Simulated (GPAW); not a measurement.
# A GW run on Li2HN (Imm2) in GPAW, with inputs changed

Aim: change inputs of a GW run on Li2HN (Imm2) and see what moves.

Method: LDA and many-body steps on it, plane waves, in GPAW 26.7.0.

### 1. The starting structure

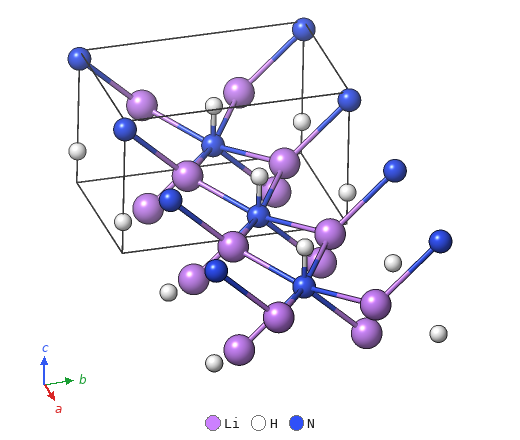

The cell as given, slightly off an axis (lithium purple, hydrogen white, nitrogen blue). 3×1×1 cells are drawn. This picture shows the conventional cell, with its axes. Bonds to atoms that aren't drawn are left out. Some periodic images of atoms are drawn too.

Structure file:

```
Li H N
1.0
    -1.77320    2.70738    1.72757
     1.77319   -2.70737    1.72757
     1.77320    2.70738   -1.72757
Li H N
2 1 1
Direct
  0.80591 0.52204 0.28387
  0.23816 0.52204 0.71613
  0.23749 0.23749 0.00000
  0.93844 0.93844 0.00000
```

The cell and positions are those that the Materials Project relaxed with its own functionals (PBE, PBE+U or r2SCAN), kept fixed.

### 2. Base

This step: GPAW 26.7.0; G0W0 on LDA, plane waves, PAW.

Now the one-shot GW correction: screening in the RPA, then the self-energy of the levels asked for.

run.py

```python
import json
import numpy as np
from gpaw.mpi import world
from gpaw.response.g0w0 import G0W0

gw = G0W0('full.gpw',
    filename='gw',
    kpts=[0, 17],
    bands=(2, 6),
    ecut=39,
    nbands=18,
    integrate_gamma='WS',
    ppa=True)
gw.calculate()
res = {mode: {k: v for k, v in r.items() if k != 'sigma_eskwn'}
       for mode, r in gw.all_results.items()}

if world.rank == 0:
    with open('result.json', 'w') as f:
        json.dump(res, f, default=lambda x: x.tolist())
```

Command:

```sh
$ mpirun -n 4 gpaw python run.py
```

Numbers of over 12 decimals in the logs are rounded to 6 here.

What it wrote:

```text
Using integrator: PointIntegrator
FrequencyGridDescriptor(from 0.000+0.000j to 0.000+27.211j eV, 2 points)
Nonperiodic BCs:  [False False False]
Using integrator: PointIntegrator
FrequencyGridDescriptor(from 0.000+0.000j to 0.000+27.211j eV, 2 points)
Nonperiodic BCs:  [False False False]
  ___  _ _ _
 |   || | | |
 | | || | | |
 |__ ||_____|
 |___|

BZ k-points: Symmetries present (total): 4

  [... matrices ...]
64 k-points: 4 x 4 x 4 Monkhorst-Pack grid + [1/8,1/8,1/8]
18 k-points in the irreducible part of the Brillouin zone
       k-points in crystal coordinates                weights
   0:     0.00000000    0.00000000    0.00000000          1/64
   1:     0.25000000   -0.25000000   -0.25000000          2/64
   2:     0.25000000   -0.25000000    0.00000000          4/64
   3:     0.25000000   -0.25000000    0.25000000          2/64
   4:     0.25000000    0.00000000   -0.25000000          4/64
   5:     0.25000000    0.00000000    0.00000000          4/64
   6:     0.25000000    0.25000000   -0.25000000          2/64
   7:     0.25000000    0.25000000    0.25000000          2/64
   8:     0.50000000    0.00000000    0.00000000          2/64
   9:     0.50000000    0.00000000    0.25000000          8/64
          ...
  17:     0.50000000    0.50000000    0.50000000          1/64

Distributing spins, k-points and bands (1 x 2 x 4) over 4 processes
Number of blocks: 1

Quasi particle states:
k-points (IBZ indices): [0, 17]
Band range: (2, 6)
  [... matrices ...]
Computational parameters:
Plane wave cut-off: 39 eV
Number of bands: 18
Coulomb cutoff: None
Broadening: 0.1 eV

fxc modes: GW
Kernel: RPA
Using Godby-Needs plasmon-pole approximation:
  Fitting energy: i*E0, E0 = 1.000 Hartree
Summing all q:

Calculating screened Coulomb potential
No Coulomb truncation
FrequencyGridDescriptor(from 0.000+0.000j to 0.000+27.211j eV, 2 points)
Removing empty qpoint cache files...

Calculating chi0 body with:
    Ground state adapter containing:
    Number of spins: 1
    Number of kpoints: 64
    Number of irreducible kpoints: 18
    Number of completely occupied states: 4
    Number of partially occupied states: 4
    Occupied states memory: 0.565247 M / cpu

    Linear response parametrization:
    q_c: [0.0, 0.0, 0.0]
    Number of frequency points: 2
    Planewave cutoff: 39.0
    Number of bands: 18
    Number of planewaves: 15
    Broadening (eta): 1e-06
    comm.size: 4
    kncomm.size: 4
    blockcomm.size: 1

    Memory estimate of potentially large arrays:
        chi0_wGG: 0.00686646 M / cpu
Integrating chi0 body.

Symmetries of q_c:
    Direct symmetries (Uq -> q): 4
    Indirect symmetries (TUq -> q): 4
In total 8 allowed symmetries.

  [... matrices ...]
18 groups of equivalent kpoints. 71.875% reduction.

Integral kind: response function
Integrating chi0 head and wings.

Symmetries of q_c:
    Direct symmetries (Uq -> q): 4
    Indirect symmetries (TUq -> q): 4
In total 8 allowed symmetries.

  [... matrices ...]
18 groups of equivalent kpoints. 71.875% reduction.

Integral kind: response function wings

Calculating chi0 body with:
    Ground state adapter containing:
    Number of spins: 1
    Number of kpoints: 64
    Number of irreducible kpoints: 18
    Number of completely occupied states: 4
    Number of partially occupied states: 4
    Occupied states memory: 0.565247 M / cpu

    Linear response parametrization:
[... the further q-points ...]

Results:
f:      Occupation numbers
eps:     KS-eigenvalues [eV]
vxc:     KS vxc [eV]
exx:     Exact exchange [eV]
sigma:   Self-energies [eV]
dsigma:  Self-energy derivatives
Z:       Renormalization factors
qp:      QP-energies [eV]

k-point 0 (0): (0.000, 0.000, 0.000)                GW
band       f     eps     vxc     exx   sigma  dsigma       Z      qp
                                                                   GW
   2   1.000   1.488 -16.703 -20.425   3.496  -0.269   0.788   1.310
   3   1.000   1.522 -16.704 -20.591   3.630  -0.271   0.787   1.319
   4   0.000   4.339 -11.528  -6.910  -3.137  -0.210   0.826   5.562
   5   0.000   8.494  -9.980  -4.517  -3.206  -0.202   0.832  10.372

k-point 1 (17): (0.500, 0.500, 0.500)                GW
band       f     eps     vxc     exx   sigma  dsigma       Z      qp
                                                                   GW
   2   1.000  -0.544 -14.335 -18.977   3.574  -0.283   0.779  -1.376
   3   1.000   0.192 -14.833 -19.060   3.617  -0.279   0.782  -0.285
   4   0.000   4.163  -9.620  -4.947  -3.053  -0.200   0.833   5.513
   5   0.000   9.917 -11.087  -5.369  -3.469  -0.221   0.819  11.759
```

It took 6.9 s on 4 MPI ranks of Arm Neoverse V2, shared host; peak memory 0.85 GiB; 27 s of CPU time.

Numbers from this step:

```
G0W0 gap on the points computed              : 4.194 eV
least direct G0W0 gap on the computed points : 4.243 eV
Z at the valence top                         : 0.7870
Z at the conduction bottom                   : 0.8334
starting gap on the mesh                     : 2.641 eV
k of the valence top                         : 0, 0, 0
k of the conduction bottom                   : 0.5, 0.5, 0.5
```

The gap on the mesh goes from 2.64 eV to 4.19 eV, a correction of +1.55 eV.

### 3. Treatment of q = 0

Changes to run.py since step 2:

```diff
@@ -9,5 +9,5 @@
     bands=(2, 6),
-    ecut=39,
-    nbands=18,
-    integrate_gamma='WS',
+    ecut=52,
+    nbands=28,
+    integrate_gamma='reciprocal',
     ppa=True)
```

Command:

```sh
$ mpirun -n 4 gpaw python run.py
```

What it wrote:

```text
Using integrator: PointIntegrator
FrequencyGridDescriptor(from 0.000+0.000j to 0.000+27.211j eV, 2 points)
Nonperiodic BCs:  [False False False]
Using integrator: PointIntegrator
FrequencyGridDescriptor(from 0.000+0.000j to 0.000+27.211j eV, 2 points)
Nonperiodic BCs:  [False False False]
  ___  _ _ _
 |   || | | |
 | | || | | |
 |__ ||_____|
 |___|

BZ k-points: Symmetries present (total): 4

  [... matrices ...]
64 k-points: 4 x 4 x 4 Monkhorst-Pack grid + [1/8,1/8,1/8]
18 k-points in the irreducible part of the Brillouin zone
       k-points in crystal coordinates                weights
   0:     0.00000000    0.00000000    0.00000000          1/64
   1:     0.25000000   -0.25000000   -0.25000000          2/64
   2:     0.25000000   -0.25000000    0.00000000          4/64
[...]
9:     0.50000000    0.00000000    0.25000000          8/64
          ...
  17:     0.50000000    0.50000000    0.50000000          1/64

Distributing spins, k-points and bands (1 x 2 x 4) over 4 processes
Number of blocks: 1

Quasi particle states:
k-points (IBZ indices): [0, 17]
Band range: (2, 6)
  [... matrices ...]
Computational parameters:
Plane wave cut-off: 52 eV
Number of bands: 28
Coulomb cutoff: None
Broadening: 0.1 eV

fxc modes: GW
Kernel: RPA
Using Godby-Needs plasmon-pole approximation:
  Fitting energy: i*E0, E0 = 1.000 Hartree
Summing all q:

Calculating screened Coulomb potential
No Coulomb truncation
FrequencyGridDescriptor(from 0.000+0.000j to 0.000+27.211j eV, 2 points)
Removing empty qpoint cache files...

Calculating chi0 body with:
    Ground state adapter containing:
    Number of spins: 1
    Number of kpoints: 64
    Number of irreducible kpoints: 18
    Number of completely occupied states: 4
    Number of partially occupied states: 4
[...]
Number of frequency points: 2
    Planewave cutoff: 52.0
    Number of bands: 28
    Number of planewaves: 27
    Broadening (eta): 1e-06
    comm.size: 4
    kncomm.size: 4
    blockcomm.size: 1

    Memory estimate of potentially large arrays:
        chi0_wGG: 0.022247 M / cpu
Integrating chi0 body.

Symmetries of q_c:
    Direct symmetries (Uq -> q): 4
    Indirect symmetries (TUq -> q): 4
In total 8 allowed symmetries.

  [... matrices ...]
18 groups of equivalent kpoints. 71.875% reduction.

Integral kind: response function
Integrating chi0 head and wings.

Symmetries of q_c:
    Direct symmetries (Uq -> q): 4
    Indirect symmetries (TUq -> q): 4
In total 8 allowed symmetries.

  [... matrices ...]
18 groups of equivalent kpoints. 71.875% reduction.

Integral kind: response function wings

Calculating chi0 body with:
    Ground state adapter containing:
    Number of spins: 1
    Number of kpoints: 64
    Number of irreducible kpoints: 18
    Number of completely occupied states: 4
    Number of partially occupied states: 4
    Occupied states memory: 0.565247 M / cpu

    Linear response parametrization:
[... the further q-points ...]

Results:
f:      Occupation numbers
eps:     KS-eigenvalues [eV]
vxc:     KS vxc [eV]
exx:     Exact exchange [eV]
sigma:   Self-energies [eV]
dsigma:  Self-energy derivatives
Z:       Renormalization factors
qp:      QP-energies [eV]

k-point 0 (0): (0.000, 0.000, 0.000)                GW
band       f     eps     vxc     exx   sigma  dsigma       Z      qp
                                                                   GW
   2   1.000   1.488 -16.703 -20.425   3.164  -0.268   0.789   1.048
   3   1.000   1.522 -16.704 -20.591   3.317  -0.269   0.788   1.072
   4   0.000   4.339 -11.528  -6.910  -3.160  -0.205   0.830   5.547
[...]
k-point 1 (17): (0.500, 0.500, 0.500)                GW
band       f     eps     vxc     exx   sigma  dsigma       Z      qp
                                                                   GW
[...]
4   0.000   4.163  -9.620  -4.947  -3.106  -0.195   0.837   5.474
   5   0.000   9.917 -11.087  -5.369  -3.625  -0.214   0.823  11.641
```

Elapsed: 8.9 s, on 4 MPI ranks; peak memory 0.89 GiB.

Numbers from this step:

```yaml
g0w0_gap_on_the_points_computed: 4.402 eV
least_direct_g0w0_gap_on_the_computed_points: 4.475 eV
z_at_the_valence_top: 0.7880
z_at_the_conduction_bottom: 0.8370
starting_gap_on_the_mesh: 2.641 eV
k_of_the_valence_top: 0, 0, 0
k_of_the_conduction_bottom: 0.5, 0.5, 0.5
```

Against G0W0 in GPAW (4×4×4 mesh, 18 bands, screening to 39 eV, Godby-Needs plasmon pole), the gap moves by +0.208 eV.

### 4. Response cutoff of 2 eV

Changes to run.py since step 3:

```diff
@@ -9,5 +9,5 @@
     bands=(2, 6),
-    ecut=52,
-    nbands=28,
-    integrate_gamma='reciprocal',
+    ecut=2,
+    nbands=24,
+    integrate_gamma='WS',
     ppa=True)
```

Command:

```sh
$ mpirun -n 4 gpaw python run.py
```

What it wrote:

```text
Using integrator: PointIntegrator
FrequencyGridDescriptor(from 0.000+0.000j to 0.000+27.211j eV, 2 points)
Nonperiodic BCs:  [False False False]
Using integrator: PointIntegrator
FrequencyGridDescriptor(from 0.000+0.000j to 0.000+27.211j eV, 2 points)
Nonperiodic BCs:  [False False False]
  ___  _ _ _
 |   || | | |
 | | || | | |
 |__ ||_____|
 |___|

BZ k-points: Symmetries present (total): 4

  [... matrices ...]
64 k-points: 4 x 4 x 4 Monkhorst-Pack grid + [1/8,1/8,1/8]
18 k-points in the irreducible part of the Brillouin zone
       k-points in crystal coordinates                weights
   0:     0.00000000    0.00000000    0.00000000          1/64
   1:     0.25000000   -0.25000000   -0.25000000          2/64
   2:     0.25000000   -0.25000000    0.00000000          4/64
[...]
9:     0.50000000    0.00000000    0.25000000          8/64
          ...
  17:     0.50000000    0.50000000    0.50000000          1/64

Distributing spins, k-points and bands (1 x 2 x 4) over 4 processes
Number of blocks: 1

Quasi particle states:
k-points (IBZ indices): [0, 17]
Band range: (2, 6)
  [... matrices ...]
Computational parameters:
Plane wave cut-off: 2 eV
Number of bands: 24
Coulomb cutoff: None
Broadening: 0.1 eV

fxc modes: GW
Kernel: RPA
Using Godby-Needs plasmon-pole approximation:
  Fitting energy: i*E0, E0 = 1.000 Hartree
Summing all q:

Calculating screened Coulomb potential
No Coulomb truncation
FrequencyGridDescriptor(from 0.000+0.000j to 0.000+27.211j eV, 2 points)
Removing empty qpoint cache files...

Calculating chi0 body with:
    Ground state adapter containing:
    Number of spins: 1
    Number of kpoints: 64
    Number of irreducible kpoints: 18
    Number of completely occupied states: 4
    Number of partially occupied states: 4
    Occupied states memory: 0.565247 M / cpu

    Linear response parametrization:
    q_c: [0.0, 0.0, 0.0]
    Number of frequency points: 2
    Planewave cutoff: 2.0
    Number of bands: 24
    Number of planewaves: 1
    Broadening (eta): 1e-06
    comm.size: 4
    kncomm.size: 4
    blockcomm.size: 1

    Memory estimate of potentially large arrays:
        chi0_wGG: 3.0517578125e-05 M / cpu
Integrating chi0 body.

Symmetries of q_c:
    Direct symmetries (Uq -> q): 4
    Indirect symmetries (TUq -> q): 4
In total 8 allowed symmetries.

  [... matrices ...]
18 groups of equivalent kpoints. 71.875% reduction.

Integral kind: response function
Integrating chi0 head and wings.

Symmetries of q_c:
    Direct symmetries (Uq -> q): 4
    Indirect symmetries (TUq -> q): 4
In total 8 allowed symmetries.

  [... matrices ...]
18 groups of equivalent kpoints. 71.875% reduction.

Integral kind: response function wings

Calculating chi0 body with:
    Ground state adapter containing:
    Number of spins: 1
    Number of kpoints: 64
    Number of irreducible kpoints: 18
    Number of completely occupied states: 4
    Number of partially occupied states: 4
    Occupied states memory: 0.565247 M / cpu

    Linear response parametrization:
    q_c: [0.25, -0.25, -0.25]
    Number of frequency points: 2
    Planewave cutoff: 2.0
    Number of bands: 24
    Number of planewaves: 0
    Broadening (eta): 1e-06
    comm.size: 4
    kncomm.size: 4
    blockcomm.size: 1

    Memory estimate of potentially large arrays:
        chi0_wGG: 0.0 M / cpu

--- the script ended with ---
ValueError: zero-size array to reduction operation maximum which has no identity
```

Run time: 12 s. Hardware: 4 MPI ranks; peak memory 0.85 GiB.

The run stopped with an error after 12 s.

The program's words: ValueError: zero-size array to reduction operation maximum which has no identity

The fault put into this input: response cutoff of 2 eV.

### 5. The runs together

Times are wall times on 4 MPI ranks of Arm Neoverse V2, shared host, good to a factor of about two.

```
               run   mesh  bands  screening cutoff (eV)  DFT gap (eV)  gap on the mesh (eV)  direct (eV)   time
              base  4×4×4     18                     39         2.641                 4.194        4.243  6.9 s
treatment of q = 0  4×4×4     28                     52         2.641                 4.402        4.475  8.9 s
```

### 6. Results

```yaml
base: 4.194 eV
treatment_of_q_0: 4.402 eV
known_limits: not at the basis limit; coarse k mesh
```

**Reading.** Treatment of q = 0: +0.208 eV against base (keys changed: ecut_chi, nbands and integrate_gamma; the shift is their joint effect). Bands and cutoff are finite, so the gap is not at the basis limit. The miss can reach some tenths of an eV and take either sign; the mesh is an error of its own. These stock PAW sets were not made for GW. In the G0W0 runs levels were corrected at 2 k points alone, so a gap called «on the mesh» is the least over those, and an edge elsewhere would be missed. The 4×4×4 mesh is coarse for this cell, which bears on the long-range parts of exchange and screening.

[Paths, hosts, dates, memory and timing lines, banners, echoed tables and standing remarks are left out of the program output.]

[Logs are printed without paths, hosts, clocks, repeated set-up lines and the standing remarks that a program may print on its own settings, such as how far it seeks lower states.]

[Runs of the session that timed out or met a known fault of the program may be left out.]

[Hosts, paths, dates, database ids (printed as entryN), source tags and the programs' standing remarks are cut or masked in the printed files.]
